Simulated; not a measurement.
**PbO: single-point calculation**

The run: single-point calculation of PbO (4 atoms in the cell). Method and program: DFT, PBE, dispersion d3bj, plane waves, PAW, no spin polarisation.

The structure derives from an entry of the Crystallography Open Database. Figures and captions count atoms from 1; the log counts them from 0 in places.

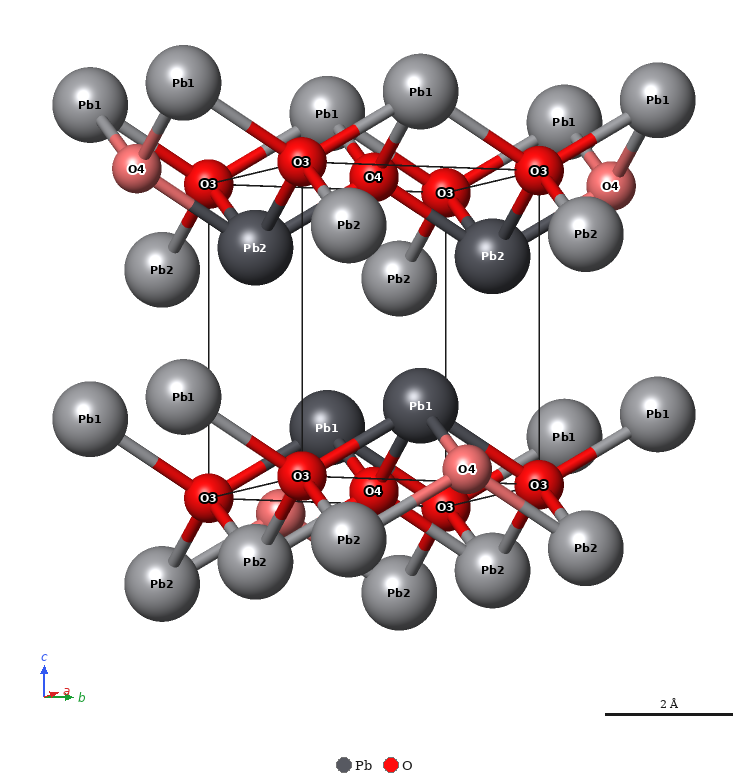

*The structure as given in the input (ball-and-stick view of the cell of the calculation, seen at an oblique angle; neighbours outside the cell are drawn fainter; atoms are numbered from 1 in the order of the input).*

Near neighbours in the crystal (not all of them lie inside the picture): Pb has 4 O at 2.34 Å; O has 4 Pb at 2.34 Å.

**Input file**
```yaml
crystal:
  lattice:
    - [4.0339495166, 0.0, 0.0]
    - [0.0, 4.0339495166, 0.0]
    - [0.0, 0.0, 4.9949911512]
  atoms:
    - { symbol: Pb, position: [0.0, 0.5, 0.2377044653] }
    - { symbol: Pb, position: [0.5, 0.0, 0.7622955347] }
    - { symbol: O, position: [0.0, 0.0, 0.0] }
    - { symbol: O, position: [0.5, 0.5, 0.0] }
basis:
  ecutwfc: "22.0 Ry"
kpoints:
  mp_grid: { grid: [8, 8, 6] }
hamiltonian:
  xc: pbe
  dispersion: d3bj
scf:
  occupations: { method: gaussian, width: 0.02 }
output:
  forces: true
  eigenvalues: true
  stress: true
```

Machine: 4 threads of AMD EPYC 7571, 16 GiB of memory available, shared host.

Launch command:
```bash
dft run input.yaml --threads 4 --pin off --max-ram 8192MiB --backend cpu --events-out ev --progress --plain --runs-dir out
```

**What the program printed**
```
Warning: basis.ecutwfc = 299.325248705868 eV is below the records' recommended 420 eV, and the density's cutoff is lower with it unless basis.ecutrho_ratio is high enough to keep the records' density cutoff: compare with a run at a higher cutoff
Engine: dft, x86_64-unknown-linux-gnu
Pseudopotentials: kind: paw
Pseudopotential: Pb, paw, valence charge 14, recommended cutoff 420 eV (normal), Pb.paw
Pseudopotential: O, paw, valence charge 6, recommended cutoff 420 eV (normal), O.paw
Functional definition: PBE
  parameter kappa = 0.804
  parameter beta = 0.06672455060314922
  exchange = pbe_x(kappa = kappa, mu = beta*pi^2/3)
  correlation = pbe_c(beta = beta)
Crystal: 4 atoms, lattice volume = 81.282 Å³
Basis set: ecut = 299.325248705868 eV, 955 PW (Γ), exchange–correlation on 48×48×60 points (8 copies of the dense FFT grid, shifted against one another)
Bands: 24, of which v1, the nominal top of the filled ones, is band 20 counted from 1 (19 counted from 0)
Symmetry: 16 space group operations
Space group: P4/nmm (ITA 129), of the structure as read, at distance tolerance 4.3e-5 Å
k-points: 60 of 384
Non-local potential: Pb, projectors of the file, l = 0: 2, l = 1: 2, l = 2: 2, l = 3: 2
Non-local potential: O, projectors of the file, l = 0: 2, l = 1: 2, l = 2: 1
PAW form: soft (Blöchl's): semilocal exchange-correlation on the pseudo side does not see the compensation charge
PAW one-centre angular grid: Pb, 590 points (default); XC on 64 Gauss nodes
PAW one-centre angular grid: O, 110 points (default); XC on 64 Gauss nodes
Initial density: superposition of atomic densities (neutral atoms: chi_scale 0, normalization atom), corrected by the library's trained network
Initial wavefunctions: pseudopotential atomic-orbital guess
Functional: x = pbe(κ = 0.804, μ = 0.2195149727645171), c = pbe(β = 0.06672455060314922)
SCF iter   1: F=—  HF=-24947.006281 eV  |F-HF|=—  |Δ(HF+E_count)|=         —  Δρ=1.37e-2  dr2=4.70e-2  ethr=1.77e-3  ⟨swp⟩=6.3  Hψ=6495  notcnv=0
preconditioner: auto → Resta (q_TF=auto, 2.424 Å⁻¹)  ε∞=3.9  [insulator: Δε(μ)=1.196 eV  Ē_g=15.212 eV  σ=0.020 eV  W_gap=1.00  n_scr=18 (ndim 8)  ℏωp=26.0 eV  f_vac=0.041  D(μ)=0.00/eV (n_scr^D=0)  ε∞_Penn≈3.9]
SCF iter   2: F=—  HF=-24947.008020 eV  |F-HF|=—  |Δ(HF+E_count)|=   1.74e-3  Δρ=6.03e-3  dr2=1.80e-2  ethr=1.18e-4  ⟨swp⟩=2.2  Hψ=3376  notcnv=0
SCF iter   3: F=—  HF=-24947.007948 eV  |F-HF|=—  |Δ(HF+E_count)|=   7.16e-5  Δρ=3.40e-3  dr2=1.61e-3  ethr=4.51e-5  ⟨swp⟩=2.0  Hψ=2014  notcnv=0
SCF iter   4: F=—  HF=-24947.009252 eV  |F-HF|=—  |Δ(HF+E_count)|=   1.30e-3  Δρ=6.08e-4  dr2=5.40e-5  ethr=4.02e-6  ⟨swp⟩=2.1  Hψ=2301  notcnv=0
SCF iter   5: F=—  HF=-24947.009662 eV  |F-HF|=—  |Δ(HF+E_count)|=   4.10e-4  Δρ=7.06e-5  dr2=1.75e-6  ethr=1.35e-7  ⟨swp⟩=2.0  Hψ=2640  notcnv=0
SCF iter   6: F=-24947.009664 eV  HF=-24947.009663 eV  |F-HF|=3.83e-8  |Δ(HF+E_count)|=   1.37e-6  Δρ=9.02e-6  dr2=7.25e-8  ethr=2.50e-10  ⟨swp⟩=4.8  Hψ=7417  notcnv=0
SCF 1 converged in 6 iterations: F = -24947.009664 eV  dr2 = 7.25e-8
  greatest PAW one-centre occupation: 0.985 electrons in one spin orbital (limit 2), on the Pb atom at site 1 (counted from 0), in its partial waves of l = 2
SCF converged after 6 iterations
Free energy (F): -24947.009664 eV
Harris-Foulkes:  -24947.009663 eV  (|F-HF|=3.83e-8)
Internal energy: -24947.009664 eV  (E = F + TS)
E sigma→0 (E₀):  -24947.009664 eV
Fermi energy:    8.786254 eV
--- Per-component energies (eV) ---
  E_band       = -114.845452
  E_kinetic    = 934.605679
  E_local      = -3127.284879  (includes V_loc(G=0)·N_el)
  E_nonlocal   = 790.465024
  E_hartree    = 1240.985158
  E_xc         = -590.512660
  E_vxc        = -454.988979  (∫ρ·V_xc dr)
  E_paw        = -21125.781649  (= ΣΔE_a)
  E_vpaw       = -739.631893  (= ΣTr[D̂ρ^β])
  E_aug_tail   = 0.019577  (compensation charges beyond the density's cutoff)
  E_ewald      = -3068.571718
  E_disp       = -0.934196  (pairwise vdW)
  E_smearing   = -0.000000  (= −TS)
  E_closure    = -0.000000  (closes the sum)
  Σ components = -24947.009664   (vs F -24947.009664, Δ=0.00e0)
--- Forces (eV/Å), atoms counted from 1 ---
  atom   1  Pb     0.00000000     0.00000000     0.07693323
  atom   2  Pb     0.00000000     0.00000000    -0.07693323
  atom   3  O      0.00000000     0.00000000     0.00000000
  atom   4  O      0.00000000     0.00000000     0.00000000
  max |Σ_I F_I| component: 0.00e0 eV/Å
--- Stress (GPa, compression-positive) ---
        0.448473       0.000000       0.000000
        0.000000       0.448473       0.000000
        0.000000       0.000000       0.149895
  P = ⅓ Tr σ = 0.3489 GPa (3.489 kbar)
--- Band table (eV; the first three rows and the last of 60) ---
  k-point 0: bands = ["-9.9941", "-9.5525", "-7.8158", "-7.8158", "-7.7612", "-7.7341", "-7.6775", "-7.6073", "-7.6073", "-7.6033", "-7.5792", "-6.3121", "1.2069", "1.5322", "4.0934", "4.0934", "6.6349", "6.6349", "6.6415", "8.1405", "10.5207", "13.7168", "13.7168", "13.7414"]
  k-point 1: bands = ["-9.9882", "-9.5483", "-7.8065", "-7.8065", "-7.7513", "-7.7427", "-7.6718", "-7.6200", "-7.6200", "-7.6078", "-7.5846", "-6.3084", "0.5037", "2.3862", "4.1251", "4.1251", "6.5882", "6.6433", "6.6433", "8.0346", "10.3252", "13.0875", "13.0875", "13.4570"]
  k-point 2: bands = ["-9.9770", "-9.5401", "-7.7802", "-7.7802", "-7.7588", "-7.7288", "-7.6572", "-7.6507", "-7.6507", "-7.6177", "-7.5997", "-6.3004", "-0.0583", "3.3165", "4.2180", "4.2180", "6.5692", "6.6162", "6.6162", "7.6570", "10.1258", "12.4076", "12.4076", "12.6809"]
  k-point 59: bands = ["-9.6766", "-9.6766", "-7.6913", "-7.6913", "-7.6679", "-7.6679", "-7.6391", "-7.6391", "-7.6314", "-7.6314", "-6.7990", "-6.7990", "0.2119", "0.2119", "4.5150", "4.5150", "6.0112", "6.0112", "7.2626", "7.2626", "11.6757", "11.6757", "12.9330", "12.9330"]
```

**Key numbers**

| quantity | value |
| --- | --- |
| outcome | converged |
| space group (tolerance 0.01 Å) | P4/nmm (129) |
| electrons treated | 40 |
| free energy | −24947.0097 eV |
| Fermi energy | 8.786 eV |
| gap on the k-point mesh | 1.25 eV |
| pressure | 0.35 GPa |
| largest force (length of the vector) | 0.077 eV/Å |
| wall time | 3.1 s (CPU time 11 s) |
| peak memory | 0.42 GiB |

**Notes**

Settings chosen away from the usual ones: basis.ecutwfc set to 22.0 Ry (from 420). These settings are looser than, or depart from, a standard set-up, so the numbers are not reference values for this system. The program warns: the cutoff is below the recommended one. Spin–orbit coupling is left out, which matters for Pb.
